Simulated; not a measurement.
# Field-gradient calculation of LuMg₂Cr₃S₈ (part 1 of 2)

System: LuMg₂Cr₃S₈ (R-3m, 14 atoms in the cell).
Method: DFT, PBE, plane-wave PAW, default files, scalar-relativistic, spin-polarised.

The structure derives from a Materials Project entry. It belongs to a series of runs on one base structure; here: antiparallel start moments. Figures and captions count atoms from 1; the log counts them from 0 in places.

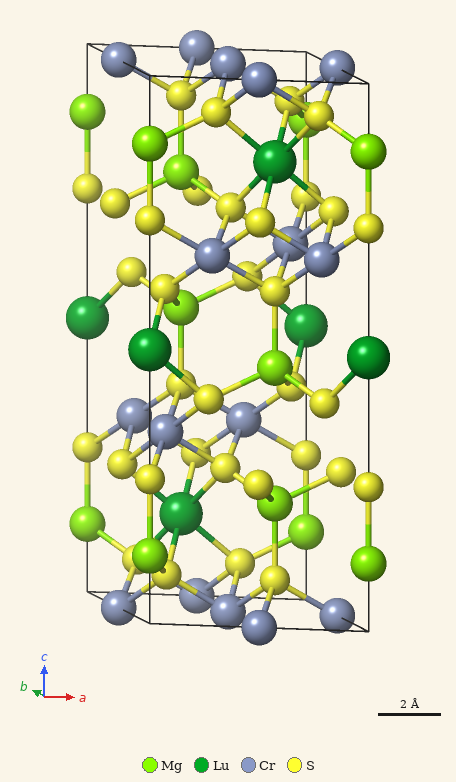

Fig. 1: The structure as given in the input (ball-and-stick view of the cell 3 times as large as that of the calculation, set on its symmetry axes, seen slightly off an axis).

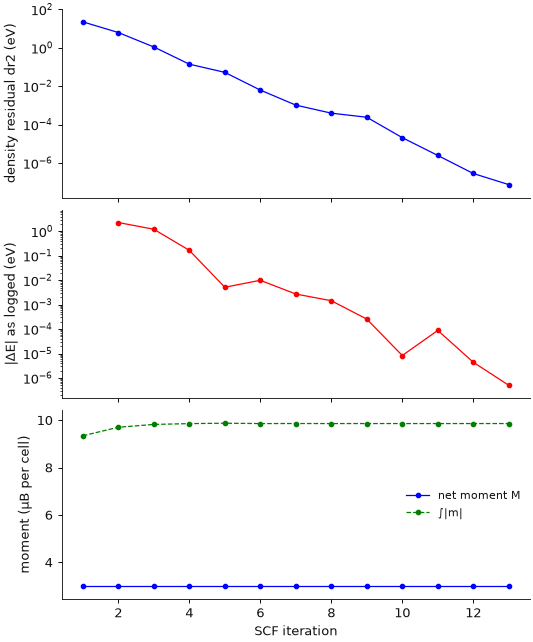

Fig. 2: Convergence of the self-consistent field: density residual dr2, size of the energy change and magnetic moment against the SCF iteration. The residual falls at every step. The net moment stays at 3.0 μB per cell.

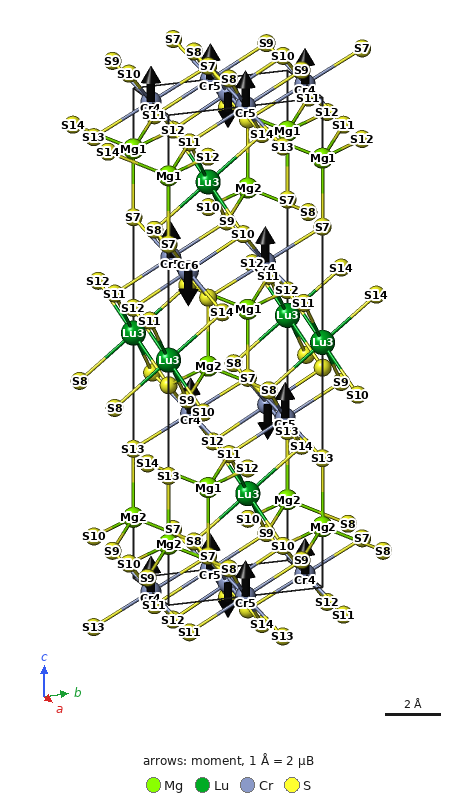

Fig. 3: Magnetic moments of the sites as black arrows (ball-and-stick view of the cell 3 times as large as that of the calculation, set on its symmetry axes, seen slightly off an axis; bonded neighbours outside the cell are drawn too; atoms are numbered from 1 in the order of the input); small moments hardly show. The run is collinear, so the axis drawn is arbitrary. Site moments: Cr4, Cr5 (2.67 μB); Cr6 (−2.63 μB). They are counted near the atoms and needn't add up to the moment of the cell.

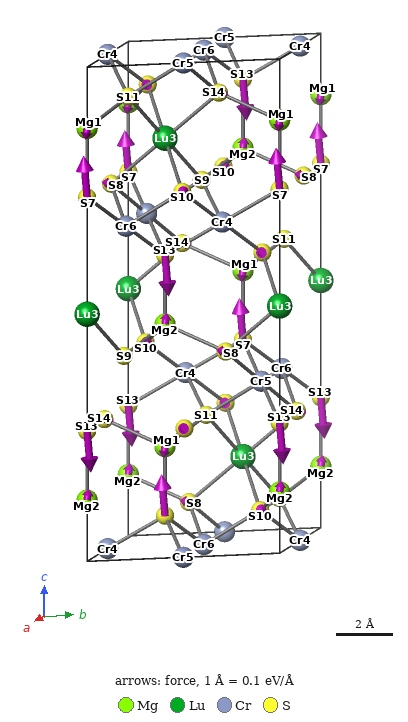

Fig. 4: Forces on the atoms as pink arrows (ball-and-stick view of the cell 3 times as large as that of the calculation, set on its symmetry axes, seen slightly off an axis; atoms are numbered from 1 in the order of the input). The largest act on S7, S13 (0.16 eV/Å). The geometry is not a stationary point of this energy.

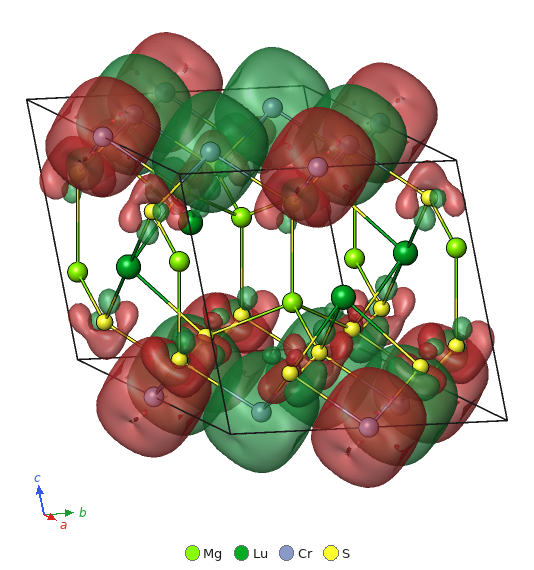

Fig. 5: Isosurfaces of the spin density (up minus down) at +0.02 (green) and −0.02 e/Å³ (red), seen slightly off an axis. Sticks mark near contacts. The outline is the cell set on symmetry axes of the magnetic structure. The spin density sits on Cr: +2.7 μB (×4) and −2.6 μB (×2) in one cell of 28 atoms: ferrimagnetic. The cell of the calculation (14 atoms) carries 3.0 μB net. The fields are those of the smooth PAW valence density.

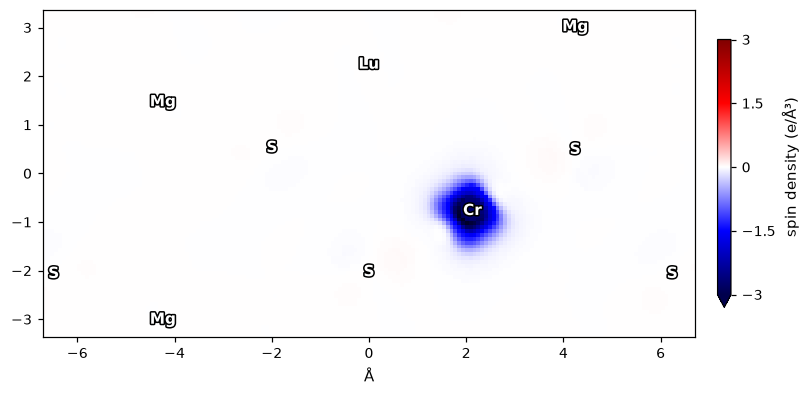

Fig. 6: Magnetisation density (up minus down) on the (010) plane of the conventional cell of the magnetic structure. The section cuts through Mg, Lu, Cr and S sites. The spin density sits on Cr: +2.7 μB (×4) and −2.6 μB (×2) in one cell of 28 atoms: ferrimagnetic. The cell of the calculation (14 atoms) carries 3.0 μB net.

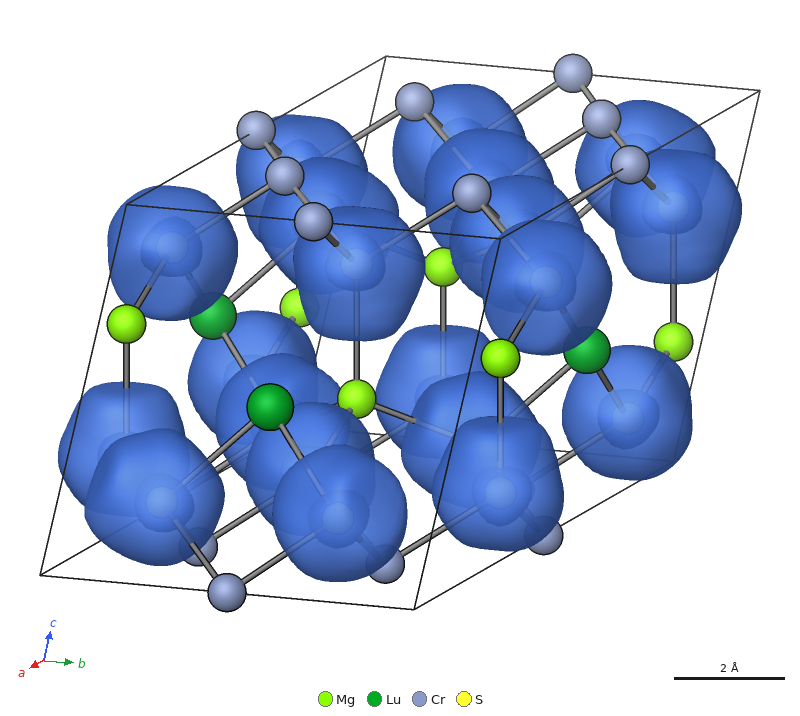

Fig. 7: Isosurface of the electron localisation function at 0.7 (blue), seen slightly off an axis. Core shells and regions of very low density are left out. Sticks mark near contacts. The outline is the cell set on symmetry axes of the magnetic structure. Along the contacts the grid gives the following. Cr–S (2.43 Å): the ELF is about 0.55 at the midpoint. Mg–S (2.43 Å): the ELF is about 0.80 at the midpoint.

The input that produced these results follows, with the program's output.

Input file:
```yaml
crystal:
  lattice:
    - [3.6730401101, 2.1206306963, 6.0199333693]
    - [-3.6730401101, 2.1206306963, 6.0199333693]
    - [0.0, -4.2412613926, 6.0199333693]
  atoms:
    - { symbol: Mg, position: [0.876111, 0.876111, 0.876111] }
    - { symbol: Mg, position: [0.123889, 0.123889, 0.123889] }
    - { symbol: Lu, position: [0.5, 0.5, 0.5] }
    - { symbol: Cr, position: [0.5, 0.5, 0.0], spin: 3.0 }
    - { symbol: Cr, position: [0.0, 0.5, 0.5], spin: 3.0 }
    - { symbol: Cr, position: [0.5, 0.0, 0.5], spin: -3.0 }
    - { symbol: S, position: [0.736311, 0.736311, 0.736311] }
    - { symbol: S, position: [0.248093, 0.248093, 0.718887] }
    - { symbol: S, position: [0.248093, 0.718887, 0.248093] }
    - { symbol: S, position: [0.718887, 0.248093, 0.248093] }
    - { symbol: S, position: [0.751907, 0.281113, 0.751907] }
    - { symbol: S, position: [0.281113, 0.751907, 0.751907] }
    - { symbol: S, position: [0.263689, 0.263689, 0.263689] }
    - { symbol: S, position: [0.751907, 0.751907, 0.281113] }
magnetization:
  spin_polarized: true
kpoints:
  mp_grid: { grid: [5, 5, 5] }
scf:
  occupations: { method: fermi_dirac, width: 0.02 }
hamiltonian:
  xc: pbe
  pseudopotentials: { kind: paw }
output:
  forces: true
  stress: true
  populations: true
  efg:
    quadrupole_moments_barn: { Mg: 0.1994, Lu: 3.49, Cr: -0.15, S: -0.0694 }
    contact_densities: true
  write_density: true
  write_potential: true
  elf: true
  volumetric_format: npy
```

Launched with:
```bash
dft run input.yaml --threads 1 --pin off --max-ram 3072MiB --backend cpu --events-out ev --progress --plain --runs-dir out
```

The program's output:
```
Lu: projections on atomic orbitals take those of the free atom [Kr 4d10] 4f14 5s2 5p6 5d1 6s2, of charge +0.00 (hamiltonian.pseudopotentials.projection_atoms); the dataset's partial waves leave at most 5.1e-5 of an orbital's norm unspanned inside its sphere
Lu: output.efg is read without spin–orbit coupling, which moves field gradients at and beside such atoms by some per cent and up to a factor of two; PAW files take it under magnetization.noncollinear and magnetization.spin_orbit
Engine: dft, aarch64-unknown-linux-gnu
Pseudopotentials: kind: paw
Pseudopotential: Mg, paw, valence charge 10, recommended cutoff 420 eV (normal), Mg.paw
Pseudopotential: Lu, paw, valence charge 25, recommended cutoff 420 eV (normal), Lu.paw
Pseudopotential: Cr, paw, valence charge 14, recommended cutoff 420 eV (normal), Cr.paw
Pseudopotential: S, paw, valence charge 6, recommended cutoff 420 eV (normal), S.paw
Functional definition: PBE
  parameter kappa = 0.804
  parameter beta = 0.06672455060314922
  exchange = pbe_x(kappa = kappa, mu = beta*pi^2/3)
  correlation = pbe_c(beta = beta)
Crystal: 14 atoms, lattice volume = 281.341 Å³
Basis set: ecut = 420 eV, 5577 PW (Γ), exchange–correlation on 100×100×100 points (8 copies of the dense FFT grid, shifted against one another)
Bands: 87, of which v1, the nominal top of the filled ones, is band 68 counted from 1 (67 counted from 0)
Symmetry: 4 space group operations
Space group: C2/m (ITA 12), of the structure as read, at distance tolerance 6.6e-5 Å
Magnetic group: BNS 12.58 (UNI 65), of the structure as read, at distance tolerance 6.6e-5 Å
k-points: 39 of 125
Non-local potential: Mg, projectors of the file, l = 0: 3, l = 1: 2, l = 2: 1
Non-local potential: Lu, projectors of the file, l = 0: 3, l = 1: 2, l = 2: 2, l = 3: 3
Non-local potential: Cr, projectors of the file, l = 0: 3, l = 1: 2, l = 2: 3, l = 3: 1
Non-local potential: S, projectors of the file, l = 0: 2, l = 1: 2, l = 2: 2
PAW form: soft (Blöchl's): semilocal exchange-correlation on the pseudo side does not see the compensation charge
PAW one-centre angular grid: Mg, 110 points (default); XC on 64 Gauss nodes
PAW one-centre angular grid: Lu, 590 points (default); XC on 64 Gauss nodes
PAW one-centre angular grid: Cr, 590 points (default); XC on 64 Gauss nodes
PAW one-centre angular grid: S, 110 points (default); XC on 64 Gauss nodes
Initial density: superposition of atomic densities (chi_scale 0.1, normalization cell, long waves kept (reshape's long-wave potential 0.03 eV rms))
Starting moments: Σ|m| = 9 μB on 3 of 14 sites
Initial wavefunctions: pseudopotential atomic-orbital guess
Functional: x = pbe(κ = 0.804, μ = 0.2195149727645171), c = pbe(β = 0.06672455060314922)
SCF iter   1: F=—  HF=-35949.169357 eV  |F-HF|=—  |Δ(HF+E_count)|=         —  Δρ=3.61e-2 (↑3.54e-2 ↓3.61e-2)  dr2=2.26e1  dr2_m=4.93e-1  M=3.000 μB ∫|m|=9.342 μB  β_m=0.30  ethr=3.10e-3  ⟨swp⟩=6.3  Hψ=28598  notcnv=0  defer=243
Mixer restart at iter 1: flushing history
preconditioner: auto → Resta (q_TF=auto, 2.414 Å⁻¹)  ε∞=6.5  [insulator: Δε(μ)=0.339 eV  Ē_g=8.774 eV  σ=0.020 eV  W_gap=1.00  n_scr=58 (ndim 8)  ℏωp=20.6 eV  f_vac=0.000  D(μ)=0.00/eV (n_scr^D=0)  ε∞_Penn≈6.5]
spin=Collinear: Resta preconditioning applied to the charge; magnetization (m = ρ↑ − ρ↓) channel mixes plain (no charge-response kernel on spin).
SCF iter   2: F=—  HF=-35946.871975 eV  |F-HF|=—  |Δ(HF+E_count)|=    2.30e0  Δρ=2.25e-2 (↑2.20e-2 ↓2.25e-2)  dr2=6.28e0  dr2_m=5.08e-1  M=3.000 μB ∫|m|=9.703 μB  β_m=0.44  ethr=3.10e-3  ⟨swp⟩=4.1  Hψ=13190  notcnv=0  defer=915
SCF iter   3: F=—  HF=-35945.653281 eV  |F-HF|=—  |Δ(HF+E_count)|=    1.22e0  Δρ=1.01e-2 (↑1.01e-2 ↓9.91e-3)  dr2=1.11e0  dr2_m=1.02e-1  M=3.000 μB ∫|m|=9.821 μB  β_m=0.49  ethr=3.10e-3  ⟨swp⟩=2.9  Hψ=11393  notcnv=0  defer=927
SCF iter   4: F=—  HF=-35945.485409 eV  |F-HF|=—  |Δ(HF+E_count)|=   1.68e-1  Δρ=3.53e-3 (↑3.50e-3 ↓3.53e-3)  dr2=1.41e-1  dr2_m=2.56e-3  M=3.000 μB ∫|m|=9.856 μB  β_m=0.51  ethr=8.20e-4  ⟨swp⟩=3.8  Hψ=14068  notcnv=0  defer=907
SCF iter   5: F=—  HF=-35945.490567 eV  |F-HF|=—  |Δ(HF+E_count)|=   5.16e-3  Δρ=1.75e-3 (↑1.75e-3 ↓1.63e-3)  dr2=5.28e-2  dr2_m=3.80e-4  M=3.000 μB ∫|m|=9.873 μB  β_m=0.63  ethr=1.05e-4  ⟨swp⟩=3.2  Hψ=14236  notcnv=0  defer=899
SCF iter   6: F=—  HF=-35945.500519 eV  |F-HF|=—  |Δ(HF+E_count)|=   9.95e-3  Δρ=6.57e-4 (↑6.57e-4 ↓6.26e-4)  dr2=6.30e-3  dr2_m=1.41e-4  M=3.000 μB ∫|m|=9.858 μB  β_m=0.72  ethr=3.91e-5  ⟨swp⟩=3.9  Hψ=14303  notcnv=0  defer=896
SCF iter   7: F=—  HF=-35945.503250 eV  |F-HF|=—  |Δ(HF+E_count)|=   2.73e-3  Δρ=2.66e-4 (↑2.66e-4 ↓2.37e-4)  dr2=1.04e-3  dr2_m=8.67e-6  M=3.000 μB ∫|m|=9.860 μB  β_m=0.86  ethr=4.67e-6  ⟨swp⟩=2.0  Hψ=12668  notcnv=0  defer=899
SCF iter   8: F=—  HF=-35945.504702 eV  |F-HF|=—  |Δ(HF+E_count)|=   1.45e-3  Δρ=2.32e-4 (↑1.12e-4 ↓2.32e-4)  dr2=3.95e-4  dr2_m=1.51e-5  M=3.000 μB ∫|m|=9.858 μB  β_m=0.88  ethr=7.74e-7  ⟨swp⟩=2.8  Hψ=12326  notcnv=0  defer=899
SCF iter   9: F=—  HF=-35945.504958 eV  |F-HF|=—  |Δ(HF+E_count)|=   2.57e-4  Δρ=1.82e-4 (↑1.47e-4 ↓1.82e-4)  dr2=2.42e-4  dr2_m=1.40e-5  M=3.000 μB ∫|m|=9.859 μB  β_m=0.69  ethr=2.93e-7  ⟨swp⟩=2.0  Hψ=12477  notcnv=0  defer=899
SCF iter  10: F=—  HF=-35945.504950 eV  |F-HF|=—  |Δ(HF+E_count)|=   8.30e-6  Δρ=4.94e-5 (↑4.94e-5 ↓3.73e-5)  dr2=2.09e-5  dr2_m=4.40e-7  M=3.000 μB ∫|m|=9.859 μB  β_m=0.77  ethr=1.79e-7  ⟨swp⟩=2.0  Hψ=12203  notcnv=0  defer=899
SCF iter  11: F=—  HF=-35945.504862 eV  |F-HF|=—  |Δ(HF+E_count)|=   8.84e-5  Δρ=1.45e-5 (↑1.45e-5 ↓1.33e-5)  dr2=2.48e-6  dr2_m=1.12e-8  M=3.000 μB ∫|m|=9.858 μB  β_m=0.84  ethr=1.55e-8  ⟨swp⟩=2.0  Hψ=11893  notcnv=0  defer=899
SCF iter  12: F=—  HF=-35945.504866 eV  |F-HF|=—  |Δ(HF+E_count)|=   4.41e-6  Δρ=4.70e-6 (↑4.70e-6 ↓4.51e-6)  dr2=2.84e-7  dr2_m=7.99e-9  M=3.000 μB ∫|m|=9.859 μB  β_m=0.92  ethr=1.83e-9  ⟨swp⟩=2.9  Hψ=11885  notcnv=0  defer=899
SCF iter  13: F=-35945.504866 eV  HF=-35945.504866 eV  |F-HF|=1.75e-8  |Δ(HF+E_count)|=   5.02e-7  Δρ=2.51e-6 (↑2.26e-6 ↓2.51e-6)  dr2=7.49e-8  dr2_m=4.65e-10  M=3.000 μB ∫|m|=9.859 μB  ethr=7.41e-11  ⟨swp⟩=18.5  Hψ=75585  notcnv=0
SCF 1 converged in 13 iterations: F = -35945.504866 eV  dr2 = 7.49e-8
  greatest PAW one-centre occupation: 1.000 electrons in one spin orbital (limit 2), on the Mg atom at site 1 (counted from 0), in its partial waves of l = 0
WARN: an SCF from ferromagnetic starting moments (0.00, 0.00, 0.00, 3.00, 3.00, 3.00, 0.00, 0.00, 0.00, 0.00, 0.00, 0.00, 0.00, 0.00 Bohr magnetons, atom by atom) was not made, by what the run has read of turns of its moments that order reads lower: the deck asks for what bars it, or types moments that do (magnetization.spin_polarized, in the input reference, names some of the keys), or the run goes by scf.lower_state_search: light, the default, which as a rule tries one only behind a close that has lost an order of both signs, or on which an open d or half-filled 4f shell of a PAW file has lost a moment that was set nearer to Hund's than to what is left; or, under a Hubbard U, one that names an f shell that the input leaves bare beside given moments, or a larger moment for a shell of low spin that is given one. standard, with a start from the atoms, tries one behind each close (in a relaxation, ahead of its steps or at their end). To set out from that order, type those moments (crystal.atoms[].spin; where shells were raised to Hund's moment, beside crystal.symmetry.detect: false) under scf.lower_state_search: light. The bands of the close that named these starting moments, or of the one ahead of a search that led to it (under cold or Methfessel-Paxton smearing those of the Gaussian ahead of it) read a cost of -62.90 meV for the turn to them, carried on from a small turn (-62.90 by the pairs of d shells alone)
SCF converged after 13 iterations
Magnetization: 3.0000 μB (69.0000 up, 66.0000 down)
Absolute magnetization: 9.8581 μB (∫|ρ↑−ρ↓|, with the PAW one-centre terms)
Spin contamination: 3.1049 ħ² per cell (⟨S²⟩ above its minimum at these occupations)
Per-site moments (μB) at R_I (Å): [(0.0034524298483596034, 1.0042016174939035), (0.0034524298483596537, 1.004201617493903), (0.006095987607995811, 1.0858317781970404), (2.672216052346664, 1.0041684020495891), (2.672216052346666, 1.0041684020495891), (-2.628289597244875, 1.0041684020497499), (-0.02308424759816761, 1.0170481463142753), (0.0007025699305225493, 1.00416840204975), (-0.028161548039654434, 1.0041684020495893), (0.0007025699305226964, 1.0041684020497503), (-0.028161548039654444, 1.0041684020495891), (0.0007025699305227848, 1.0041684020497499), (-0.023084247598167566, 1.017048146314275), (0.0007025699305226175, 1.0041684020497499)]
Free energy (F): -35945.504866 eV
Harris-Foulkes:  -35945.504866 eV  (|F-HF|=1.75e-8)
Internal energy: -35945.504866 eV  (E = F + TS)
E sigma→0 (E₀):  -35945.504866 eV
Fermi energy:    7.961658 eV
--- Per-component energies (eV) ---
  E_band       = -1654.147467
  E_kinetic    = 2452.879361
  E_local      = -19175.270479  (includes V_loc(G=0)·N_el)
  E_nonlocal   = 1236.132746
  E_hartree    = 7932.635748
  E_xc         = -1472.909210
  E_vxc        = -1567.764476  (∫ρ·V_xc dr)
  E_paw        = -16351.290752  (= ΣΔE_a)
  E_vpaw       = -465.398939  (= ΣTr[D̂ρ^β])
  E_aug_tail   = 0.001114  (compensation charges beyond the density's cutoff)
  E_ewald      = -10567.683394
  E_smearing   = -0.000000  (= −TS)
  E_closure    = -0.000000  (closes the sum)
  Σ components = -35945.504866   (vs F -35945.504866, Δ=0.00e0)
```

Time and hardware: the run behind this (14 atoms in its input) took 5 min of wall time on one thread of Arm Neoverse V2, with a peak memory of 1.6 GiB. The host was shared, and the program was a development build.
